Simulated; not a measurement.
# Single-point calculation, with input and output: GdMg

- system: GdMg (Pm-3m, 2 atoms in the cell)
- method: DFT, PBEsol, PAW with the program's default frozen-core files, scalar-relativistic, spin-polarised

The structure derives from an entry of the Crystallography Open Database. It belongs to a series of runs on one base structure; here: free moments from the typed start, PAW files. Figures and captions count atoms from 1; the log counts them from 0 in places.

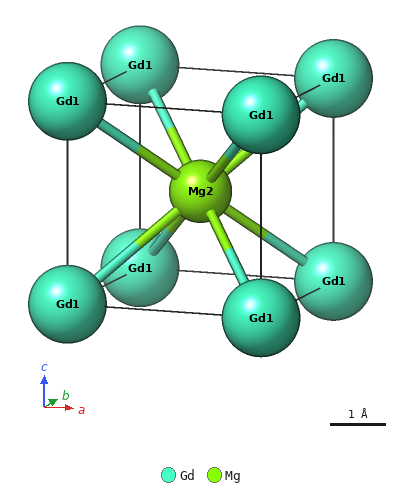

**Figure 1.** The input geometry (ball-and-stick view of the cell of the calculation, seen slightly off an axis; atoms are numbered from 1 in the order of the input). An atom can appear more than once, as a periodic image. Near neighbours in the periodic cell (some may lie outside the picture): Gd has 8 Mg at 3.31 Å; Mg has 8 Gd at 3.31 Å.

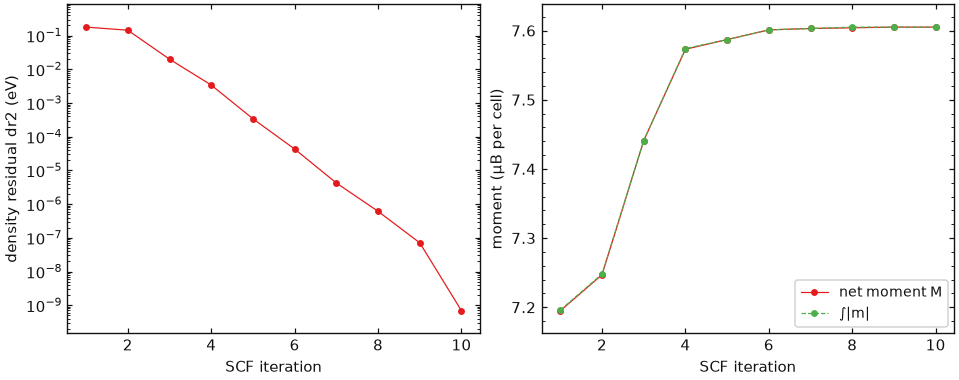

**Figure 2.** Convergence of the self-consistent field: density residual dr2 and magnetic moment against the SCF iteration. The residual falls at every step. The net moment goes from 7.2 to 7.6 μB per cell.

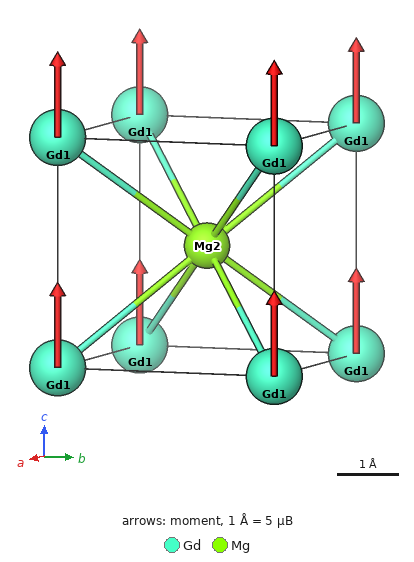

**Figure 3.** Magnetic moments of the sites as red arrows (ball-and-stick view of the cell of the calculation, seen slightly off an axis; atoms are numbered from 1 in the order of the input); small moments hardly show. The run is collinear, so the axis drawn is arbitrary. Site moments: Gd1 (7.20 μB). They are counted near the atoms and needn't add up to the moment of the cell.

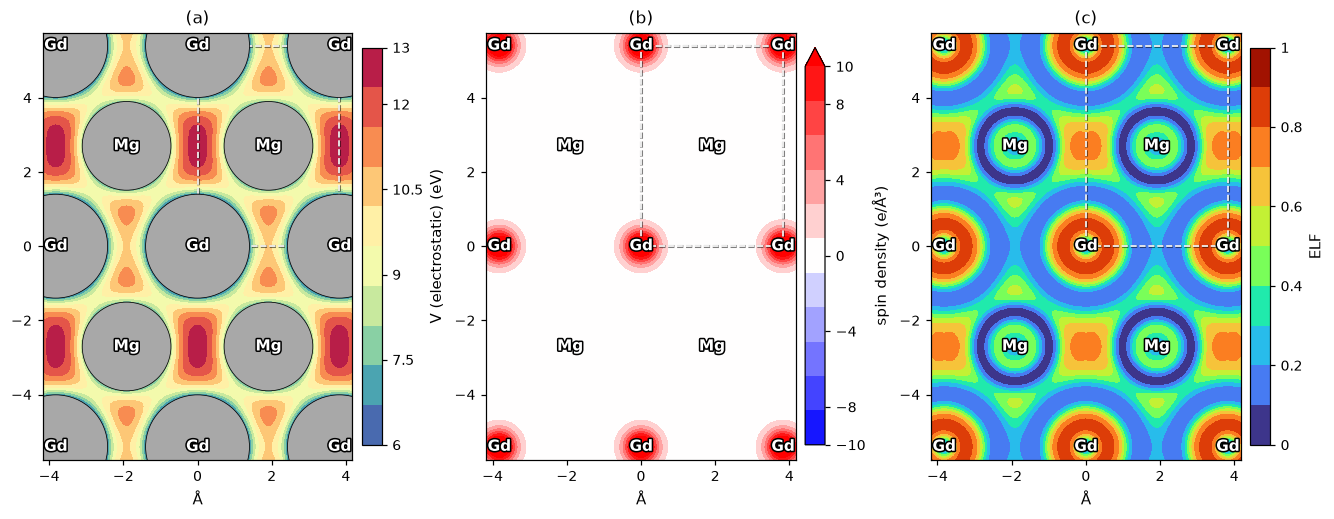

**Figure 4.** (a) electrostatic potential (local pseudopotential plus Hartree) felt by an electron; (b) spin density (up minus down); (c) ELF on the (101) plane of the conventional cell. Grey discs, where drawn, cover atomic cores. Gd–Mg (3.31 Å): the ELF is about 0.20 at the midpoint (no localised pair between them). The strong features right at Gd lie inside the PAW spheres (semicore, d or f shells) and say nothing about bonding. The cell of the calculation (2 atoms) carries 7.6 μB net. Outside the cores the potential energy rises away from the atoms and is highest about 1.9 Å from the nearest atoms; outside the discs it spans about 6 eV, and its zero is arbitrary. The fields are those of the smooth PAW valence density.

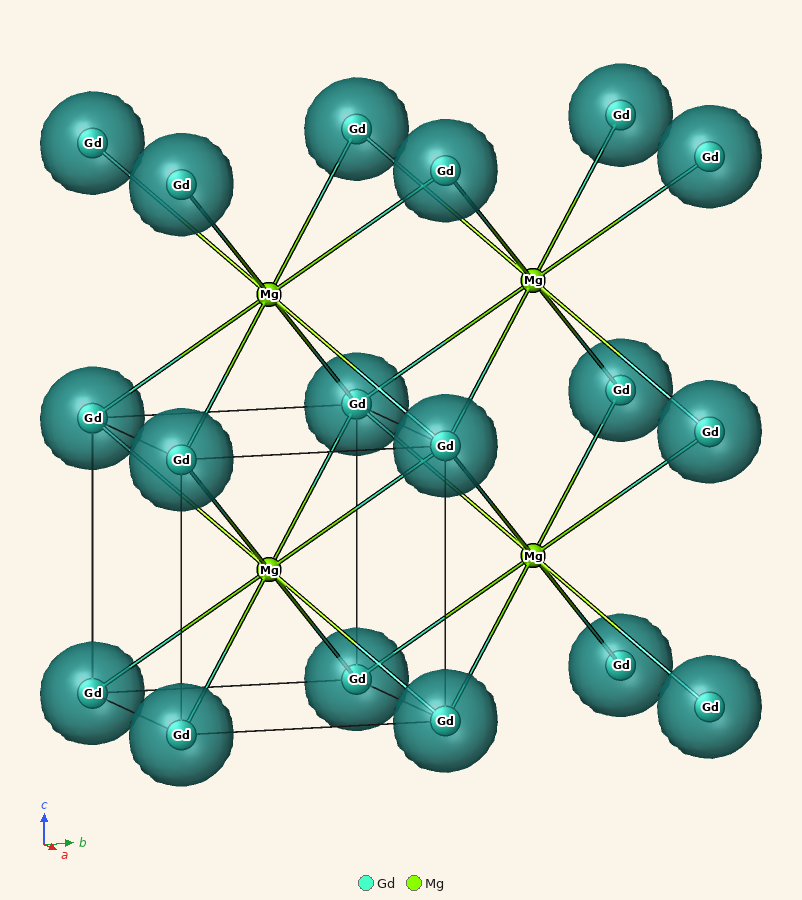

**Figure 5.** Isosurface of the magnetisation density (up minus down) at +1 e/Å³ (teal), seen slightly off an axis. Sticks mark near contacts. The outline is the cell set on symmetry axes. The cell of the calculation (2 atoms) carries 7.6 μB net.

The input and output of the run follow.

## Input file
```yaml
crystal:
  lattice:
    - [3.824, 0.0, 0.0]
    - [0.0, 3.824, 0.0]
    - [0.0, 0.0, 3.824]
  atoms:
    - { symbol: Gd, position: [0.0, 0.0, 0.0], spin: 7.0 }
    - { symbol: Mg, position: [0.5, 0.5, 0.5] }
magnetization:
  spin_polarized: true
kpoints:
  mp_grid: { grid: [10, 10, 10] }
scf:
  occupations: { method: fermi_dirac, width: 0.05 }
hamiltonian:
  xc: pbesol
  pseudopotentials: { kind: paw }
output:
  forces: true
  stress: true
  eigenvalues: true
  write_density: true
  write_potential: true
  elf: true
  volumetric_format: npy
```

Launched with:
```bash
dft run input.yaml --threads 2 --pin off --max-ram 5120MiB --backend cpu --events-out ev --progress --plain --runs-dir out
```

## Log
```
Engine: dft, aarch64-unknown-linux-gnu
Pseudopotentials: kind: paw
Pseudopotential: Gd, paw, valence charge 18, recommended cutoff 420 eV (normal), Gd.paw
Pseudopotential: Mg, paw, valence charge 10, recommended cutoff 420 eV (normal), Mg.paw
Functional definition: PBEsol
  exchange = pbesol_x
  correlation = pbesol_c
Crystal: 2 atoms, lattice volume = 55.918 Å³
Basis set: ecut = 420 eV, 1045 PW (Γ), exchange–correlation on 54×54×54 points (8 copies of the dense FFT grid, shifted against one another)
Bands: 22, of which v1, the nominal top of the filled ones, is band 14 counted from 1 (13 counted from 0)
Symmetry: 48 space group operations
Space group: Pm-3m (ITA 221), of the structure as read, at distance tolerance 3.8e-5 Å
Magnetic group: BNS 221.92 (UNI 1594), of the structure as read, at distance tolerance 3.8e-5 Å
k-points: 56 of 1000
Non-local potential: Gd, projectors of the file, l = 0: 3, l = 1: 2, l = 2: 2, l = 3: 3
Non-local potential: Mg, projectors of the file, l = 0: 3, l = 1: 2, l = 2: 1
PAW form: soft (Blöchl's): semilocal exchange-correlation on the pseudo side does not see the compensation charge
PAW frozen core: Gd, regenerated for the run's functional, and the local potential with it (the file was generated under x = pbe(κ = 0.804, μ = 0.2195149727645171), c = pbe(β = 0.06672455060314922))
PAW frozen core: Mg, regenerated for the run's functional, and the local potential with it (the file was generated under x = pbe(κ = 0.804, μ = 0.2195149727645171), c = pbe(β = 0.06672455060314922))
PAW one-centre angular grid: Gd, 590 points (default); XC on 64 Gauss nodes
PAW one-centre angular grid: Mg, 110 points (default); XC on 64 Gauss nodes
Initial density: superposition of atomic densities (chi_scale 0.1, normalization cell)
Starting moments: Σ|m| = 7 μB on 1 of 2 sites
Initial wavefunctions: pseudopotential atomic-orbital guess
Functional: x = pbesol(κ = 0.804, μ = 0.12345679012345678), c = pbesol(β = 0.046)
iter 1 solved again at ethr=6.39e-4 eV; its pass at ethr=3.10e-3 eV (dr2=1.79e-1 eV) is discarded
SCF iter   1: F=—  HF=-11140.035601 eV  |F-HF|=—  |Δ(HF+E_count)|=         —  Δρ=2.01e-2 (↑9.18e-3 ↓2.01e-2)  dr2=1.79e-1  dr2_m=8.81e-2  M=7.195 μB ∫|m|=7.196 μB  β_m=0.30  ethr=6.39e-4  ⟨swp⟩=1.0  Hψ=13746  notcnv=0
Mixer restart at iter 1: flushing history
preconditioner: auto → Kerker (q_TF=auto, 2.431 Å⁻¹)  [metal: Δε(μ)=0.004 eV  Ē_g=5.097 eV  σ=0.050 eV  W_gap=0.02  n_scr=18 (ndim 8)  ℏωp=17.2 eV  f_vac=0.000  D(μ)=4.48/eV (n_scr^D=56)]
spin=Collinear: Kerker preconditioning applied to the charge; magnetization (m = ρ↑ − ρ↓) channel mixes plain (no charge-response kernel on spin).
SCF iter   2: F=—  HF=-11140.072583 eV  |F-HF|=—  |Δ(HF+E_count)|=   3.70e-2  Δρ=1.75e-2 (↑7.25e-3 ↓1.75e-2)  dr2=1.45e-1  dr2_m=6.17e-2  M=7.247 μB ∫|m|=7.248 μB  β_m=0.44  ethr=6.39e-4  ⟨swp⟩=1.6  Hψ=2582  notcnv=0  defer=1
SCF iter   3: F=—  HF=-11140.185572 eV  |F-HF|=—  |Δ(HF+E_count)|=   1.13e-1  Δρ=6.49e-3 (↑3.64e-3 ↓6.49e-3)  dr2=2.00e-2  dr2_m=1.07e-2  M=7.441 μB ∫|m|=7.441 μB  β_m=0.58  ethr=5.17e-4  ⟨swp⟩=2.6  Hψ=4827  notcnv=0
SCF iter   4: F=—  HF=-11140.201890 eV  |F-HF|=—  |Δ(HF+E_count)|=   1.63e-2  Δρ=1.77e-3 (↑1.04e-3 ↓1.77e-3)  dr2=3.42e-3  dr2_m=3.61e-4  M=7.573 μB ∫|m|=7.574 μB  β_m=0.66  ethr=7.13e-5  ⟨swp⟩=2.4  Hψ=5349  notcnv=0
SCF iter   5: F=—  HF=-11140.204022 eV  |F-HF|=—  |Δ(HF+E_count)|=   2.13e-3  Δρ=6.39e-4 (↑4.73e-4 ↓6.39e-4)  dr2=3.41e-4  dr2_m=8.02e-5  M=7.587 μB ∫|m|=7.587 μB  β_m=0.83  ethr=1.22e-5  ⟨swp⟩=2.0  Hψ=4471  notcnv=0
SCF iter   6: F=—  HF=-11140.204336 eV  |F-HF|=—  |Δ(HF+E_count)|=   3.14e-4  Δρ=1.75e-4 (↑1.75e-4 ↓1.41e-4)  dr2=4.32e-5  dr2_m=2.44e-6  M=7.601 μB ∫|m|=7.601 μB  β_m=0.92  ethr=1.22e-6  ⟨swp⟩=2.0  Hψ=4102  notcnv=0
SCF iter   7: F=—  HF=-11140.204320 eV  |F-HF|=—  |Δ(HF+E_count)|=   1.61e-5  Δρ=5.90e-5 (↑4.33e-5 ↓5.90e-5)  dr2=4.24e-6  dr2_m=4.24e-7  M=7.603 μB ∫|m|=7.603 μB  β_m=0.96  ethr=1.54e-7  ⟨swp⟩=2.7  Hψ=3975  notcnv=0
SCF iter   8: F=—  HF=-11140.204323 eV  |F-HF|=—  |Δ(HF+E_count)|=   3.45e-6  Δρ=2.24e-5 (↑1.30e-5 ↓2.24e-5)  dr2=6.12e-7  dr2_m=3.06e-8  M=7.604 μB ∫|m|=7.605 μB  β_m=0.98  ethr=1.51e-8  ⟨swp⟩=2.0  Hψ=3872  notcnv=0
SCF iter   9: F=—  HF=-11140.204323 eV  |F-HF|=—  |Δ(HF+E_count)|=   1.76e-7  Δρ=7.80e-6 (↑5.07e-6 ↓7.80e-6)  dr2=7.11e-8  dr2_m=7.34e-9  M=7.605 μB ∫|m|=7.605 μB  β_m=0.99  ethr=2.19e-9  ⟨swp⟩=2.1  Hψ=4186  notcnv=0
SCF iter  10: F=-11140.204323 eV  HF=-11140.204323 eV  |F-HF|=1.14e-9  |Δ(HF+E_count)|=   8.05e-8  Δρ=1.56e-6 (↑1.56e-6 ↓9.19e-7)  dr2=6.86e-10  dr2_m=6.40e-10  M=7.605 μB ∫|m|=7.605 μB  ethr=2.54e-10  ⟨swp⟩=6.4  Hψ=14623  notcnv=0
SCF 1 converged in 10 iterations: F = -11140.204323 eV  dr2 = 6.86e-10
  greatest PAW one-centre occupation: 1.000 electrons in one spin orbital (limit 2), on the Mg atom at site 1 (counted from 0), in its partial waves of l = 0
the search or the solves at the SCF's close seem to have found levels that the self-consistency loop had missed (the run counts 1). By its estimate they hold under 1e-12 electrons; where the run keeps them, the occupations were computed again with them
SCF converged after 10 iterations
Magnetization: 7.6048 μB (17.8024 up, 10.1976 down)
Absolute magnetization: 7.6059 μB (∫|ρ↑−ρ↓|, with the PAW one-centre terms)
Spin contamination: 0.0159 ħ² per cell (⟨S²⟩ above its minimum at these occupations)
Per-site moments (μB) at R_I (Å): [(7.199351294337893, 1.3660684719295735), (0.04705412207881601, 1.3660684719295735)]
Free energy (F): -11140.204323 eV
Harris-Foulkes:  -11140.204323 eV  (|F-HF|=1.14e-9)
Internal energy: -11140.184136 eV  (E = F + TS)
E sigma→0 (E₀):  -11140.194230 eV
Entropy (-TS):   -0.020188 eV (-10.094 meV/atom)
Fermi energy:    9.337477 eV
--- Per-component energies (eV) ---
  E_band       = -398.109540
  E_kinetic    = 476.234461
  E_local      = -3779.091272  (includes V_loc(G=0)·N_el)
  E_nonlocal   = 390.620771
  E_hartree    = 1467.478079
  E_xc         = -258.537671
  E_vxc        = -287.270877  (∫ρ·V_xc dr)
  E_paw        = -6629.016653  (= ΣΔE_a)
  E_vpaw       = -133.559334  (= ΣTr[D̂ρ^β])
  E_aug_tail   = -0.000001  (compensation charges beyond the density's cutoff)
  E_ewald      = -2808.591882
  E_core_change = 0.720033  (= ΣΔE_core)
  E_smearing   = -0.020188  (= −TS)
  E_closure    = -0.000000  (closes the sum)
  Σ components = -11140.204323   (vs F -11140.204323, Δ=0.00e0)
--- Forces (eV/Å), atoms counted from 1 ---
  atom   1  Gd    -0.00000000    -0.00000000     0.00000000
  atom   2  Mg     0.00000000    -0.00000000     0.00000000
  max |Σ_I F_I| component: 7.32e-29 eV/Å
--- Stress (GPa, compression-positive) ---
       -1.251882       0.000000       0.000000
        0.000000      -1.251882       0.000000
        0.000000       0.000000      -1.251882
  P = ⅓ Tr σ = -1.2519 GPa (-12.519 kbar)
--- Band table (eV; the first three rows and the last of 112) ---
  k-point 0 ↑: bands = ["-65.6581", "-35.9044", "-32.6014", "-32.6014", "-32.6014", "-13.2324", "-13.2324", "-13.2324", "3.5350", "4.6383", "4.6383", "4.6383", "4.6473", "4.6473", "4.6473", "4.6561", "8.6008", "8.6008", "12.6954", "12.6954", "12.6954", "14.0151"]
  k-point 1 ↑: bands = ["-65.6581", "-35.9035", "-32.6016", "-32.6014", "-32.6014", "-13.2545", "-13.2305", "-13.2305", "3.6680", "4.6329", "4.6398", "4.6398", "4.6448", "4.6493", "4.6493", "4.6550", "8.6200", "8.6595", "12.2569", "12.2569", "12.7232", "13.5970"]
  k-point 2 ↑: bands = ["-65.6581", "-35.9011", "-32.6020", "-32.6013", "-32.6013", "-13.3120", "-13.2257", "-13.2257", "4.0528", "4.6199", "4.6385", "4.6420", "4.6420", "4.6524", "4.6568", "4.6568", "8.5433", "8.8226", "11.5869", "11.5869", "12.7979", "13.0307"]
  k-point 55 ↓: bands = ["-65.6561", "-32.7330", "-32.6005", "-32.6005", "-32.6005", "-11.0675", "-11.0675", "-11.0675", "8.2895", "8.2895", "8.2895", "9.4140", "9.8063", "9.8063", "9.8063", "9.8538", "9.8538", "9.8538", "11.6769", "13.6984", "13.6984", "13.6984"]
```

## File rho_z.tsv
```
# z_ang	rho[e/angstrom^3]	rho_spin[e/angstrom^3]
# format = dft-planar-average/11
# lattice	3.824000000	0.000000000	0.000000000
# lattice	0.000000000	3.824000000	0.000000000
# lattice	0.000000000	0.000000000	3.824000000
# sites	2
# site	64	0.000000000	0.000000000	0.000000000
# site	12	1.912000000	1.912000000	1.912000000
0.000000	1.091147e0	6.415053e-1
0.141630	1.033269e0	5.779881e-1
0.283259	8.757773e-1	4.212822e-1
0.424889	6.650369e-1	2.473010e-1
0.566519	4.607343e-1	1.191536e-1
0.708148	3.050616e-1	5.219225e-2
0.849778	2.066505e-1	2.585468e-2
0.991407	1.528788e-1	1.632358e-2
1.133037	1.293406e-1	1.208276e-2
1.274667	1.365269e-1	9.917505e-3
1.416296	2.125169e-1	8.832584e-3
1.557926	4.104064e-1	8.298987e-3
1.699556	7.003351e-1	8.057160e-3
1.841185	9.257589e-1	7.971717e-3
1.982815	9.257589e-1	7.971717e-3
2.124444	7.003351e-1	8.057160e-3
2.266074	4.104064e-1	8.298987e-3
2.407704	2.125169e-1	8.832584e-3
2.549333	1.365269e-1	9.917505e-3
2.690963	1.293406e-1	1.208276e-2
2.832593	1.528788e-1	1.632358e-2
2.974222	2.066505e-1	2.585468e-2
3.115852	3.050616e-1	5.219225e-2
3.257481	4.607343e-1	1.191536e-1
3.399111	6.650369e-1	2.473010e-1
3.540741	8.757773e-1	4.212822e-1
3.682370	1.033269e0	5.779881e-1
```

## File v_z.tsv
```
# z_ang	v_es[eV]	v_tot_up[eV]	v_tot_dn[eV]
# format = dft-planar-average/11
# xc	pbesol
# density_cutoff_ev	1680
# datasets	Gd=:simpson_from_first_knot:soft:shift=-928461	Mg=:simpson_from_first_knot:soft:shift=-930636
# lattice	3.824000000	0.000000000	0.000000000
# lattice	0.000000000	3.824000000	0.000000000
# lattice	0.000000000	0.000000000	3.824000000
# sites	2
# site	64	0.000000000	0.000000000	0.000000000
# site	12	1.912000000	1.912000000	1.912000000
0.000000	9.339203e-2	-1.166230e1	-1.089917e1
0.141630	3.216465e-1	-1.133657e1	-1.059219e1
0.283259	9.761192e-1	-1.038710e1	-9.695959e0
0.424889	1.991225e0	-8.900641e0	-8.285328e0
0.566519	3.287590e0	-7.012711e0	-6.483459e0
0.708148	4.751199e0	-4.923037e0	-4.480102e0
0.849778	6.159028e0	-2.939014e0	-2.578948e0
0.991407	7.215517e0	-1.388288e0	-1.099986e0
1.133037	7.686308e0	-6.099870e-1	-3.644116e-1
1.274667	7.483760e0	-7.879604e-1	-5.506474e-1
1.416296	6.664864e0	-1.772555e0	-1.515833e0
1.557926	5.457366e0	-3.180059e0	-2.906669e0
1.699556	4.283342e0	-4.493118e0	-4.226542e0
1.841185	3.570907e0	-5.279061e0	-5.021802e0
1.982815	3.570907e0	-5.279061e0	-5.021802e0
2.124444	4.283342e0	-4.493118e0	-4.226542e0
2.266074	5.457366e0	-3.180059e0	-2.906669e0
2.407704	6.664864e0	-1.772555e0	-1.515833e0
2.549333	7.483760e0	-7.879604e-1	-5.506474e-1
2.690963	7.686308e0	-6.099870e-1	-3.644116e-1
2.832593	7.215517e0	-1.388288e0	-1.099986e0
2.974222	6.159028e0	-2.939014e0	-2.578948e0
3.115852	4.751199e0	-4.923037e0	-4.480102e0
3.257481	3.287590e0	-7.012711e0	-6.483459e0
3.399111	1.991225e0	-8.900641e0	-8.285328e0
3.540741	9.761192e-1	-1.038710e1	-9.695959e0
3.682370	3.216465e-1	-1.133657e1	-1.059219e1
```

## Summary

| quantity | value |
| --- | --- |
| outcome | converged |
| space group (tolerance 0.01 Å) | Pm-3m (221) |
| electrons treated | 28 |
| free energy | −11140.2043 eV |
| Fermi energy | 9.337 eV |
| net moment of the cell | 7.60 μB |
| integrated absolute moment | 7.61 μB |
| pressure | −1.25 GPa |
| largest force (length of the vector) | under 0.001 eV/Å |
| hardware | 2 threads of Arm Neoverse V2, 24 GiB of memory available, shared host |
| wall time | 6 s (CPU time 11 s) |
| peak memory | 0.44 GiB |
